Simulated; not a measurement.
# GaP: energy over the lattice constants a and c

Aim: map the energy of GaP (P6_3mc, No. 186; 4 atoms in the cell) over two coordinates, and find its wells, ridges and stiffness.

Computed with an electronic-structure code (DFT PBEsol, scalar-relativistic, plane waves, PAW, unless a step's input says otherwise).

18 further runs of the same task are left out: 18 set aside as unsound or not needed.

## (1) Starting point

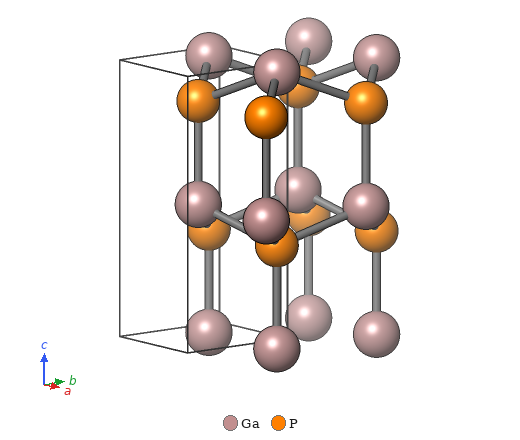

The starting structure, seen slightly off an axis (gallium pink, phosphorus orange). 2×2×1 cells are drawn. Atoms on the faces are drawn again on the opposite ones.

As a file:

```cif
data_structure
_symmetry_space_group_name_H-M 'P6_3mc'
_symmetry_Int_Tables_number 186
_cell_length_a 3.8331
_cell_length_b 3.8331
_cell_length_c 6.3188
_cell_angle_alpha 90.000
_cell_angle_beta 90.000
_cell_angle_gamma 120.000
_cell_volume 80.40
loop_
_atom_site_label
_atom_site_type_symbol
_atom_site_symmetry_multiplicity
_atom_site_Wyckoff_symbol
_atom_site_fract_x
_atom_site_fract_y
_atom_site_fract_z
_atom_site_occupancy
Ga1 Ga 2 b 0.66667 0.33333 0.50006 1
P1 P 2 b 0.66667 0.33333 0.87394 1
```

It goes back to an entry of the Materials Project, which need not be the stable form.

It is the result of an earlier relaxation at this level (volume 20.10 Å³/atom; gap on the mesh: 1.29 eV).

## (2) Setting up the map

The energy is mapped over the lattice constants a and c of the conventional cell.

- lattice constant a (and b): 7 values from 3.718 to 3.948 Å
- lattice constant c: 7 values from 5.561 to 7.077 Å

Nothing else is relaxed (fractional coordinates fixed). Energies count from the relaxed crystal. Points are written as (first, second).

Of the runs on the grid, 8 are shown in the steps below; the others differ only in the two coordinates.

## (3) Point (3.718 Å, 5.561 Å)

File input.yaml:

```yaml
crystal:
  lattice:
    - [3.7181, 0.0, 0.0]
    - [-1.85905, 3.2199690538, 0.0]
    - [0.0, 0.0, 5.5605]
  atoms:
    - { symbol: Ga, position: [0.6666666667, 0.3333333333, 0.5000605431] }
    - { symbol: Ga, position: [0.3333333333, 0.6666666667, 6.05431e-05] }
    - { symbol: P, position: [0.6666666667, 0.3333333333, 0.8739394569] }
    - { symbol: P, position: [0.3333333333, 0.6666666667, 0.3739394569] }
basis:
  ecutwfc: 420
kpoints:
  mp_grid: { grid: [9, 9, 4] }
hamiltonian:
  xc: pbesol
  pseudopotentials: { kind: paw, paw: { folder: soft_1 } }
scf:
  occupations: { method: gaussian, width: 0.05 }
output:
  forces: true
  stress: true
  eigenvalues: true
```

On the command line:

```sh
$ dft run input.yaml --threads 1 --pin off --max-ram 2048MiB --backend cpu --events-out ev --progress --plain --runs-dir out
```

The log of the run, shortened:

```text
Warning: <dir> the record states the generating functional pbe (its physics header spells it `PBE`), which answers neither for hamiltonian.xc's functional nor for the pbesol family's — results may be inconsistent (PPs are generated against a specific XC)
[...]
Warning: RAYON_NUM_THREADS=1 ignored (pool sized by the plan → 1); use --threads N
[...]
Pseudopotentials: kind: paw
Pseudopotential: Ga, paw, valence charge 13, recommended cutoff 420 eV (normal), <dir>
Pseudopotential: P, paw, valence charge 5, recommended cutoff 420 eV (normal), <dir>
Functional definition: PBEsol
[...]
Crystal: 4 atoms, lattice volume = 66.571 Å³
Basis set: ecut = 420 eV, 1303 PW (Γ), exchange–correlation on 50×50×80 points (8 copies of the dense FFT grid, shifted against one another)
Bands: 22, of which v1, the nominal top of the filled ones, is band 18 counted from 1 (17 counted from 0)
Symmetry: 12 space group operations
Space group: P63mc (ITA 186), of the structure as read, at distance tolerance 4.1e-5 Å
k-points: 36 of 324 (time reversal used)
[...]
SCF iter   1: F=—  HF=-8967.176348 eV  |F-HF|=—  |Δ(HF+E_count)|=         —  Δρ=5.31e-2  dr2=1.70e0  ethr=3.10e-3  ⟨swp⟩=7.0  Hψ=4228  notcnv=0
[...]
SCF iter   8: F=-8966.694930 eV  HF=-8966.694930 eV  |F-HF|=2.88e-8  |Δ(HF+E_count)|=   1.11e-6  Δρ=7.42e-6  dr2=3.83e-8  ethr=2.78e-10  ⟨swp⟩=7.8  Hψ=4057  notcnv=0
[...]
SCF converged after 8 iterations
Free energy (F): -8966.694930 eV
[...]
E sigma→0 (E₀):  -8966.694930 eV
Fermi energy:    10.093390 eV
[...]
--- Forces (eV/Å), atoms counted from 1 ---
  atom   1  Ga     0.00000000    -0.00000000    -2.30972684
  atom   2  Ga     0.00000000     0.00000000    -2.30972684
  atom   3  P      0.00000000    -0.00000000     2.30973647
  atom   4  P      0.00000000    -0.00000000     2.30973647
[...]
--- Stress (GPa, compression-positive) ---
       13.733109      -0.000000       0.000000
        0.000000      13.733109       0.000000
        0.000000       0.000000      52.692044
  P = ⅓ Tr σ = 26.7194 GPa (267.194 kbar)
--- Band table (eV; the first three rows and the last of 36) ---
  k-point 0: bands = ["-5.6323", "-5.4626", "-5.3376", "-5.3376", "-5.2928", "-5.2928", "-5.2219", "-5.2219", "-5.1746", "-5.1746", "-4.4642", "-0.9623", "1.6694", "7.6133", "7.6133", "9.7682", "9.7682", "9.7822", "10.4856", "12.7248", "12.7248", "13.2118"]
[...]
```

It took 11 s on 1 thread of Arm Neoverse N1, shared host; peak memory 0.34 GiB.

Energy on the map's scale: 348 meV/atom.

## (4) Point (3.718 Å, 6.066 Å)

input.yaml, as its differences from that of step 3:

```diff
@@ -4,3 +4,3 @@
     - [-1.85905, 3.2199690538, 0.0]
-    - [0.0, 0.0, 5.5605]
+    - [0.0, 0.0, 6.066]
   atoms:
```

On the command line:

```sh
$ dft run input.yaml --threads 1 --pin off --max-ram 2048MiB --backend cpu --events-out ev --progress --plain --runs-dir out
```

The log of the run, shortened:

```text
[...]
SCF converged after 8 iterations
Free energy (F): -8967.844229 eV
[...]
E sigma→0 (E₀):  -8967.844229 eV
Fermi energy:    9.152671 eV
[...]
--- Forces (eV/Å), atoms counted from 1 ---
  atom   1  Ga    -0.00000000     0.00000000    -0.10823717
  atom   2  Ga     0.00000000    -0.00000000    -0.10823717
  atom   3  P      0.00000000    -0.00000000     0.10823404
  atom   4  P      0.00000000     0.00000000     0.10823404
[...]
--- Stress (GPa, compression-positive) ---
        9.849067       0.000000       0.000000
        0.000000       9.849067       0.000000
        0.000000       0.000000      12.837775
  P = ⅓ Tr σ = 10.8453 GPa (108.453 kbar)
--- Band table (eV; the first three rows and the last of 36) ---
  k-point 0: bands = ["-6.4928", "-6.3622", "-6.3501", "-6.3501", "-6.3292", "-6.3292", "-6.2363", "-6.2363", "-6.2054", "-6.2054", "-4.9773", "-2.4529", "1.0331", "7.0401", "7.0401", "8.3596", "8.5420", "8.5420", "9.9835", "11.2515", "11.9834", "11.9834"]
[...]
```

Run time: 12 s. Hardware: 1 thread of Arm Neoverse N1, shared host; peak memory 0.34 GiB.

On the map this point reads 61 meV/atom.

## (5) Point (3.948 Å, 5.561 Å)

input.yaml, as its differences from that of step 4:

```diff
@@ -2,5 +2,5 @@
   lattice:
-    - [3.7181, 0.0, 0.0]
-    - [-1.85905, 3.2199690538, 0.0]
-    - [0.0, 0.0, 6.066]
+    - [3.9481, 0.0, 0.0]
+    - [-1.97405, 3.4191548967, 0.0]
+    - [0.0, 0.0, 5.5605]
   atoms:
```

On the command line:

```sh
$ dft run input.yaml --threads 1 --pin off --max-ram 2048MiB --backend cpu --events-out ev --progress --plain --runs-dir out
```

The log of the run, shortened:

```text
[...]
SCF converged after 8 iterations
Free energy (F): -8966.897899 eV
[...]
E sigma→0 (E₀):  -8966.897790 eV
Entropy (-TS):   -0.000218 eV (-0.055 meV/atom)
Fermi energy:    8.024097 eV
[...]
--- Forces (eV/Å), atoms counted from 1 ---
  atom   1  Ga    -0.00000000     0.00000000    -3.03898603
  atom   2  Ga    -0.00000000    -0.00000000    -3.03898603
  atom   3  P      0.00000000    -0.00000000     3.03899207
  atom   4  P      0.00000000     0.00000000     3.03899207
[...]
--- Stress (GPa, compression-positive) ---
       -3.831296       0.000000       0.000000
        0.000000      -3.831296       0.000000
        0.000000       0.000000      43.017397
  P = ⅓ Tr σ = 11.7849 GPa (117.849 kbar)
--- Band table (eV; the first three rows and the last of 36) ---
  k-point 0: bands = ["-7.0670", "-6.9470", "-6.7900", "-6.7900", "-6.7427", "-6.7427", "-6.7105", "-6.7105", "-6.6816", "-6.6816", "-5.1856", "-1.8324", "0.6928", "5.8504", "5.8504", "7.9179", "7.9596", "8.0205", "8.0205", "10.2971", "10.8977", "10.8977"]
[...]
```

Wall time 12 s (1 thread of Arm Neoverse N1, shared host); peak memory 0.35 GiB.

That is 298 meV/atom from the zero.

## (6) Grid point (3.948 Å, 6.824 Å)

input.yaml, as its differences from that of step 5:

```diff
@@ -4,3 +4,3 @@
     - [-1.97405, 3.4191548967, 0.0]
-    - [0.0, 0.0, 5.5605]
+    - [0.0, 0.0, 6.8243]
   atoms:
```

On the command line:

```sh
$ dft run input.yaml --threads 1 --pin off --max-ram 2048MiB --backend cpu --events-out ev --progress --plain --runs-dir out
```

The log of the run, shortened:

```text
Warning: <dir> the record states the generating functional pbe (its physics header spells it `PBE`), which answers neither for hamiltonian.xc's functional nor for the pbesol family's — results may be inconsistent (PPs are generated against a specific XC)
[...]
Warning: RAYON_NUM_THREADS=1 ignored (pool sized by the plan → 1); use --threads N
[...]
[... 4 set-up lines as earlier in the session ...]
[...]
Crystal: 4 atoms, lattice volume = 92.122 Å³
Basis set: ecut = 420 eV, 1823 PW (Γ), exchange–correlation on 54×54×96 points (8 copies of the dense FFT grid, shifted against one another)
Bands: 22, of which v1, the nominal top of the filled ones, is band 18 counted from 1 (17 counted from 0)
[... 1 set-up line as earlier in the session ...]
Space group: P63mc (ITA 186), of the structure as read, at distance tolerance 4.5e-5 Å
k-points: 36 of 324 (time reversal used)
[...]
SCF iter   1: F=—  HF=-8967.950634 eV  |F-HF|=—  |Δ(HF+E_count)|=         —  Δρ=4.02e-2  dr2=1.11e0  ethr=3.10e-3  ⟨swp⟩=6.5  Hψ=4109  notcnv=0
[...]
SCF iter   8: F=-8967.684956 eV  HF=-8967.684956 eV  |F-HF|=3.66e-8  |Δ(HF+E_count)|=   2.27e-6  Δρ=5.10e-6  dr2=2.19e-8  ethr=2.78e-10  ⟨swp⟩=8.6  Hψ=4103  notcnv=0
[...]
SCF converged after 8 iterations
Free energy (F): -8967.684956 eV
[...]
E sigma→0 (E₀):  -8967.684956 eV
Fermi energy:    5.882128 eV
[...]
--- Forces (eV/Å), atoms counted from 1 ---
  atom   1  Ga    -0.00000000     0.00000000     0.06157516
  atom   2  Ga     0.00000000    -0.00000000     0.06157516
  atom   3  P     -0.00000000    -0.00000000    -0.06157367
  atom   4  P      0.00000000     0.00000000    -0.06157367
[...]
--- Stress (GPa, compression-positive) ---
       -6.411240       0.000000      -0.000000
        0.000000      -6.411240       0.000000
       -0.000000       0.000000     -11.920101
  P = ⅓ Tr σ = -8.2475 GPa (-82.475 kbar)
--- Band table (eV; the first three rows and the last of 36) ---
[... band rows left out ...]
[...]
```

Run time: 13 s. Hardware: 1 thread of Arm Neoverse N1, shared host; peak memory 0.32 GiB.

Energy on the map's scale: 101 meV/atom.

## (7) Point (3.833 Å, 6.066 Å)

input.yaml, as its differences from that of step 6:

```diff
@@ -2,5 +2,5 @@
   lattice:
-    - [3.9481, 0.0, 0.0]
-    - [-1.97405, 3.4191548967, 0.0]
-    - [0.0, 0.0, 6.8243]
+    - [3.8331308375, 0.0, 0.0]
+    - [-1.9165654187, 3.3195886813, 0.0]
+    - [0.0, 0.0, 6.066]
   atoms:
```

On the command line:

```sh
$ dft run input.yaml --threads 1 --pin off --max-ram 2048MiB --backend cpu --events-out ev --progress --plain --runs-dir out
```

The log of the run, shortened:

```text
Warning: <dir> the record states the generating functional pbe (its physics header spells it `PBE`), which answers neither for hamiltonian.xc's functional nor for the pbesol family's — results may be inconsistent (PPs are generated against a specific XC)
[...]
Warning: RAYON_NUM_THREADS=1 ignored (pool sized by the plan → 1); use --threads N
[...]
[... 4 set-up lines as earlier in the session ...]
[...]
Crystal: 4 atoms, lattice volume = 77.186 Å³
Basis set: ecut = 420 eV, 1497 PW (Γ), exchange–correlation on 54×54×90 points (8 copies of the dense FFT grid, shifted against one another)
Bands: 22, of which v1, the nominal top of the filled ones, is band 18 counted from 1 (17 counted from 0)
[... 1 set-up line as earlier in the session ...]
Space group: P63mc (ITA 186), of the structure as read, at distance tolerance 4.3e-5 Å
k-points: 36 of 324 (time reversal used)
[...]
SCF iter   1: F=—  HF=-8968.340008 eV  |F-HF|=—  |Δ(HF+E_count)|=         —  Δρ=4.66e-2  dr2=1.34e0  ethr=3.10e-3  ⟨swp⟩=6.9  Hψ=4209  notcnv=0
[...]
SCF iter   8: F=-8967.989737 eV  HF=-8967.989737 eV  |F-HF|=3.77e-8  |Δ(HF+E_count)|=   1.76e-6  Δρ=5.83e-6  dr2=2.67e-8  ethr=2.78e-10  ⟨swp⟩=8.1  Hψ=4035  notcnv=0
[...]
SCF converged after 8 iterations
Free energy (F): -8967.989737 eV
[...]
E sigma→0 (E₀):  -8967.989737 eV
Fermi energy:    8.182189 eV
[...]
--- Forces (eV/Å), atoms counted from 1 ---
  atom   1  Ga     0.00000000     0.00000000    -0.48366163
  atom   2  Ga     0.00000000     0.00000000    -0.48366163
  atom   3  P      0.00000000    -0.00000000     0.48367017
  atom   4  P     -0.00000000     0.00000000     0.48367017
[...]
--- Stress (GPa, compression-positive) ---
        0.907272       0.000000      -0.000000
        0.000000       0.907272      -0.000000
       -0.000000      -0.000000      10.536316
  P = ⅓ Tr σ = 4.1170 GPa (41.170 kbar)
--- Band table (eV; the first three rows and the last of 36) ---
[... band rows left out ...]
[...]
```

It took 13 s on 1 thread of Arm Neoverse N1, shared host; peak memory 0.35 GiB.

On the map this point reads 25 meV/atom.

## (8) Point (3.910 Å, 6.824 Å)

input.yaml, as its differences from that of step 7:

```diff
@@ -2,5 +2,5 @@
   lattice:
-    - [3.8331308375, 0.0, 0.0]
-    - [-1.9165654187, 3.3195886813, 0.0]
-    - [0.0, 0.0, 6.066]
+    - [3.9098, 0.0, 0.0]
+    - [-1.9549, 3.3859861237, 0.0]
+    - [0.0, 0.0, 6.8243]
   atoms:
```

On the command line:

```sh
$ dft run input.yaml --threads 1 --pin off --max-ram 2048MiB --backend cpu --events-out ev --progress --plain --runs-dir out
```

The log of the run, shortened:

```text
[...]
SCF converged after 8 iterations
Free energy (F): -8967.748092 eV
[...]
E sigma→0 (E₀):  -8967.748092 eV
Fermi energy:    6.154067 eV
[...]
--- Forces (eV/Å), atoms counted from 1 ---
  atom   1  Ga     0.00000000     0.00000000     0.10835129
  atom   2  Ga     0.00000000    -0.00000000     0.10835129
  atom   3  P     -0.00000000    -0.00000000    -0.10834964
  atom   4  P     -0.00000000     0.00000000    -0.10834964
[...]
--- Stress (GPa, compression-positive) ---
       -4.929421       0.000000      -0.000000
        0.000000      -4.929421       0.000000
       -0.000000       0.000000     -11.914922
  P = ⅓ Tr σ = -7.2579 GPa (-72.579 kbar)
--- Band table (eV; the first three rows and the last of 36) ---
  k-point 0: bands = ["-8.7800", "-8.7395", "-8.7395", "-8.7384", "-8.7306", "-8.7306", "-8.6740", "-8.6740", "-8.6644", "-8.6644", "-6.0836", "-4.6209", "-0.3617", "4.9225", "4.9225", "5.4496", "5.8084", "5.8084", "6.4973", "7.2536", "9.3673", "9.6465"]
[...]
```

It took 13 s on 1 thread of Arm Neoverse N1, shared host; peak memory 0.32 GiB.

Energy on the map's scale: 85 meV/atom.

## (9) Point (3.910 Å, 5.813 Å)

input.yaml, as its differences from that of step 8:

```diff
@@ -4,3 +4,3 @@
     - [-1.9549, 3.3859861237, 0.0]
-    - [0.0, 0.0, 6.8243]
+    - [0.0, 0.0, 5.8133]
   atoms:
```

On the command line:

```sh
$ dft run input.yaml --threads 1 --pin off --max-ram 2048MiB --backend cpu --events-out ev --progress --plain --runs-dir out
```

The log of the run, shortened:

```text
Warning: <dir> the record states the generating functional pbe (its physics header spells it `PBE`), which answers neither for hamiltonian.xc's functional nor for the pbesol family's — results may be inconsistent (PPs are generated against a specific XC)
[...]
Warning: RAYON_NUM_THREADS=1 ignored (pool sized by the plan → 1); use --threads N
[...]
[... 4 set-up lines as earlier in the session ...]
[...]
Crystal: 4 atoms, lattice volume = 76.960 Å³
Basis set: ecut = 420 eV, 1519 PW (Γ), exchange–correlation on 54×54×80 points (8 copies of the dense FFT grid, shifted against one another)
Bands: 22, of which v1, the nominal top of the filled ones, is band 18 counted from 1 (17 counted from 0)
[... 2 set-up lines as earlier in the session ...]
k-points: 36 of 324 (time reversal used)
[...]
SCF iter   1: F=—  HF=-8968.020898 eV  |F-HF|=—  |Δ(HF+E_count)|=         —  Δρ=4.73e-2  dr2=1.45e0  ethr=3.10e-3  ⟨swp⟩=6.8  Hψ=4277  notcnv=0
[...]
SCF iter   8: F=-8967.624982 eV  HF=-8967.624982 eV  |F-HF|=3.50e-8  |Δ(HF+E_count)|=   1.76e-6  Δρ=6.38e-6  dr2=2.62e-8  ethr=2.78e-10  ⟨swp⟩=8.5  Hψ=4115  notcnv=0
[...]
SCF converged after 8 iterations
Free energy (F): -8967.624982 eV
[...]
E sigma→0 (E₀):  -8967.624982 eV
Fermi energy:    7.907609 eV
[...]
--- Forces (eV/Å), atoms counted from 1 ---
  atom   1  Ga    -0.00000000     0.00000000    -1.54177177
  atom   2  Ga    -0.00000000    -0.00000000    -1.54177177
  atom   3  P      0.00000000    -0.00000000     1.54179883
  atom   4  P      0.00000000     0.00000000     1.54179883
[...]
--- Stress (GPa, compression-positive) ---
       -2.804877      -0.000000       0.000000
        0.000000      -2.804877       0.000000
        0.000000       0.000000      23.844753
  P = ⅓ Tr σ = 6.0783 GPa (60.783 kbar)
--- Band table (eV; the first three rows and the last of 36) ---
[... band rows left out ...]
[...]
```

Wall time 13 s (1 thread of Arm Neoverse N1, shared host); peak memory 0.35 GiB.

Energy on the map's scale: 116 meV/atom.

## (10) Point (3.756 Å, 6.824 Å)

input.yaml, as its differences from that of step 9:

```diff
@@ -2,5 +2,5 @@
   lattice:
-    - [3.9098, 0.0, 0.0]
-    - [-1.9549, 3.3859861237, 0.0]
-    - [0.0, 0.0, 5.8133]
+    - [3.7565, 0.0, 0.0]
+    - [-1.87825, 3.2532244293, 0.0]
+    - [0.0, 0.0, 6.8243]
   atoms:
```

On the command line:

```sh
$ dft run input.yaml --threads 1 --pin off --max-ram 2048MiB --backend cpu --events-out ev --progress --plain --runs-dir out
```

The log of the run, shortened:

```text
[...]
SCF converged after 8 iterations
Free energy (F): -8967.801598 eV
[...]
E sigma→0 (E₀):  -8967.801598 eV
Fermi energy:    7.240257 eV
[...]
--- Forces (eV/Å), atoms counted from 1 ---
  atom   1  Ga    -0.00000000     0.00000000     0.40596694
  atom   2  Ga    -0.00000000    -0.00000000     0.40596694
  atom   3  P     -0.00000000    -0.00000000    -0.40598259
  atom   4  P      0.00000000     0.00000000    -0.40598259
[...]
--- Stress (GPa, compression-positive) ---
        3.134862       0.000000      -0.000000
        0.000000       3.134862      -0.000000
       -0.000000      -0.000000     -11.502217
  P = ⅓ Tr σ = -1.7442 GPa (-17.442 kbar)
--- Band table (eV; the first three rows and the last of 36) ---
  k-point 0: bands = ["-7.9674", "-7.9199", "-7.9199", "-7.9154", "-7.9101", "-7.9101", "-7.8301", "-7.8301", "-7.8196", "-7.8196", "-5.7194", "-4.2458", "0.1952", "5.9675", "5.9675", "6.1883", "6.8249", "6.8249", "7.6535", "8.8383", "10.3869", "10.7880"]
[...]
```

Run time: 13 s. Hardware: 1 thread of Arm Neoverse N1, shared host; peak memory 0.32 GiB.

Energy on the map's scale: 72 meV/atom.

(Part 1 of 2 ends here.)
